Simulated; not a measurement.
Geometry relaxation of H$_{2}$O

- system: H$_{2}$O
- method: RKS PBE0-D4/def2-TZVP

Figures and captions count atoms from 1; the log counts them from 0 in places.

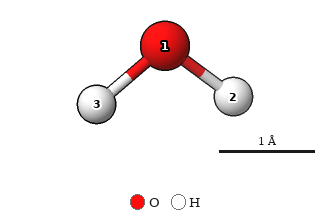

The structure as given in the input (ball-and-stick view, seen at a tilt; atoms are numbered from 1 in the order of the input). Bond lengths as drawn: H–O 0.96 Å.

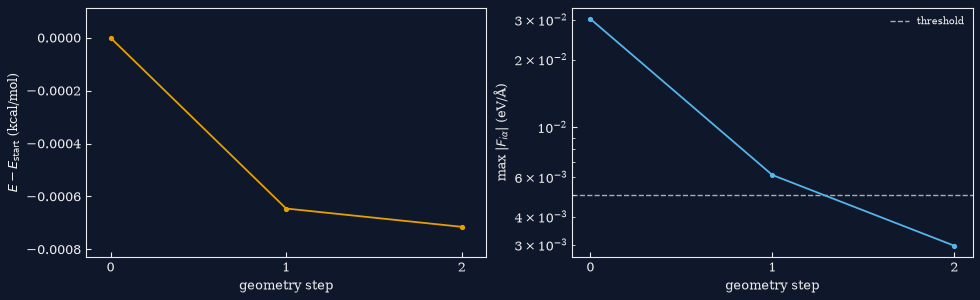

Progress of the relaxation, step by step (the first geometry is step 0 here and step 1 in the log). Over 2 geometry steps the energy falls by next to nothing (0.0 kcal/mol). Largest force component: 0.03 eV/Å at the start, 0.003 eV/Å at the end. The atoms keep their places after the best rigid fit (all moves are under 0.005 Å).

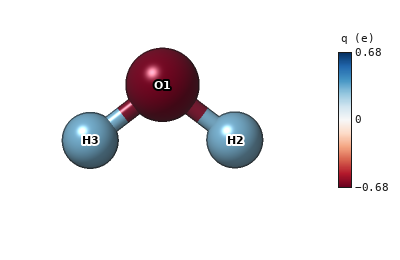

Mulliken charges, as the colour of each atom (ball-and-stick view, seen on its broad side; atoms are numbered from 1 in the order of the input; Mulliken charges depend strongly on the basis). By element: O −0.65 and H +0.32 e.

The input that produced these results follows, with the program's output.

Input:
```yaml
crystal:
  periodic: [false, false, false]
  atoms:
    - {symbol: O, position_ang: [-0.821611, 0.062404, -3.030342]}
    - {symbol: H, position_ang: [-1.132173, -0.832063, -3.189328]}
    - {symbol: H, position_ang: [0.014668, 0.125160, -3.497861]}
basis:
  gaussian: {orbitals: def2-TZVP}
hamiltonian: {xc: pbe0, dispersion: d4}
relax: {f_tol: 0.005, max_steps: 200}
```

Launch command:
```bash
dft run in.yaml --threads 4 --pin off --events-out ev --progress --plain --max-ram 9574MiB
```

Log:
```
Functional definition: PBE0
  name "PBE0"
  cite "Adamo & Barone, J. Chem. Phys. 110, 6158 (1999) doi:10.1063/1.478522"
  cite "Perdew, Burke & Ernzerhof, Phys. Rev. Lett. 77, 3865 (1996) doi:10.1103/PhysRevLett.77.3865"
  parent pbe
  parameter a = 0.25
  parameter kappa = 0.804
  parameter beta = 0.06672455060314922
  exchange = (1 - a)*pbe_x(kappa = kappa, mu = beta*pi^2/3) + a*exact_x
  correlation = pbe_c(beta = beta)
239 factors; their error is unknown
mean field evaluation 1: about -2074.4212 eV, gradient 5.0e1 eV
mean field evaluation 2: about -2069.6231 eV, gradient 7.2e1 eV
mean field evaluation 4: about -2078.3294 eV, gradient 1.6e-1 eV
mean field evaluation 8: about -2078.3330 eV, gradient 2.6e-1 eV
mean field -2078.33304455 eV, -76.3773306426 hartree, gradient 1.2e-5 eV, S^2 0.000000; 0 other end points of the search recorded, 0 dependent functions left out
the calculation of the forces begins
reference -2078.33305856 eV, -76.3773311575 hartree; 5, 5 occupied and 38, 38 virtual orbitals, 239 factors
relax step   1: F+E_penalty+E_count = -2078.33730124 eV  Δ(F+E_penalty+E_count) = +0.000e0 eV  max|allowed force component| = 3.033e-2 eV/Å  Δτ_max = 0.0000 Å  (23 SCF iters, accepted)
these checks for a lower state are left out or cut short: starts, cluster_reference, orbital_swaps, neighbouring_geometries, increment
239 factors; their error is unknown
mean field evaluation 16: about -2078.3294 eV, gradient 2.6e-1 eV
mean field -2078.33307356 eV, -76.3773317085 hartree, gradient 1.2e-5 eV, S^2 0.000000; 0 other end points of the search recorded, 0 dependent functions left out
the calculation of the forces begins
reference -2078.33308756 eV, -76.3773322232 hartree; 5, 5 occupied and 38, 38 virtual orbitals, 239 factors
relax step   2: F+E_penalty+E_count = -2078.33732920 eV  Δ(F+E_penalty+E_count) = -2.796e-5 eV  max|allowed force component| = 6.135e-3 eV/Å  Δτ_max = 0.0007 Å  (27 SCF iters, accepted)
these checks for a lower state are left out or cut short: starts, cluster_reference, orbital_swaps, neighbouring_geometries, increment
239 factors; their error is unknown
mean field -2078.33307675 eV, -76.3773318259 hartree, gradient 1.2e-5 eV, S^2 0.000000; 0 other end points of the search recorded, 0 dependent functions left out
the calculation of the forces begins
reference -2078.33309076 eV, -76.3773323405 hartree; 5, 5 occupied and 38, 38 virtual orbitals, 239 factors
relax step   3: F+E_penalty+E_count = -2078.33733233 eV  Δ(F+E_penalty+E_count) = -3.132e-6 eV  max|allowed force component| = 2.974e-3 eV/Å  Δτ_max = 0.0003 Å  (28 SCF iters, accepted)
239 factors; their error is unknown
mean field evaluation 32: about -2078.3294 eV, gradient 2.5e-1 eV
mean field -2078.33307675 eV, -76.3773318259 hartree, gradient 1.2e-5 eV, S^2 0.000000; 1 other end points of the search recorded, 0 dependent functions left out
the calculation of the forces begins
reference -2078.33309076 eV, -76.3773323405 hartree; 5, 5 occupied and 38, 38 virtual orbitals, 239 factors
Total energy: -2078.33734634 eV, -76.3774887302 hartree
Atom 0 at    -0.821722     0.062607    -3.030199 Å, force    -0.001943     0.002974     0.002277 eV/Å
Atom 1 at    -1.131326    -0.831510    -3.189615 Å, force     0.000611    -0.001765    -0.001033 eV/Å
Atom 2 at     0.013932     0.124404    -3.497717 Å, force     0.001332    -0.001209    -0.001244 eV/Å
Dipole moment:     0.193991    -0.306933    -0.231193 e Å
```

Trajectory as extended XYZ (Å, eV, eV/Å), 3 frames, from step=1 to step=3:
```
3
Properties=species:S:1:pos:R:3:forces:R:3 step=1 energy=-2078.33730
O    -0.8216    0.0624   -3.0303    0.0103  -0.0131  -0.0110
H    -1.1322   -0.8321   -3.1893    0.0201   0.0268  -0.0015
H     0.0147    0.1252   -3.4979   -0.0303  -0.0138   0.0126
3
Properties=species:S:1:pos:R:3:forces:R:3 step=2 energy=-2078.33733
O    -0.8217    0.0625   -3.0303   -0.0006   0.0016   0.0009
H    -1.1316   -0.8317   -3.1895    0.0061   0.0040  -0.0021
H     0.0141    0.1247   -3.4977   -0.0056  -0.0055   0.0012
3
Properties=species:S:1:pos:R:3:forces:R:3 step=3 energy=-2078.33733
O    -0.8217    0.0626   -3.0302   -0.0019   0.0030   0.0023
H    -1.1313   -0.8315   -3.1896    0.0006  -0.0018  -0.0010
H     0.0139    0.1244   -3.4977    0.0013  -0.0012  -0.0012
```

Key numbers:

- outcome: converged
- total energy: −2078.3373 eV
- mean-field energy: −2078.3331 eV
- dispersion energy: −0.0043 eV
- SCF solution under orbital rotations: stable
- largest force (length of the vector) at the end: 0.004 eV/Å
- dipole moment: 2.07 D
- hardware: 4 threads of Arm Neoverse V2, 23 GiB of memory available, shared host
- peak memory: 0.52 GiB

The PBE0-D4/def2-TZVP relaxation behind this (3 atoms in its input) needed 0.45 s of wall time on 4 threads of Arm Neoverse V2. The machine was shared, so the time is rough. The program was a development build.
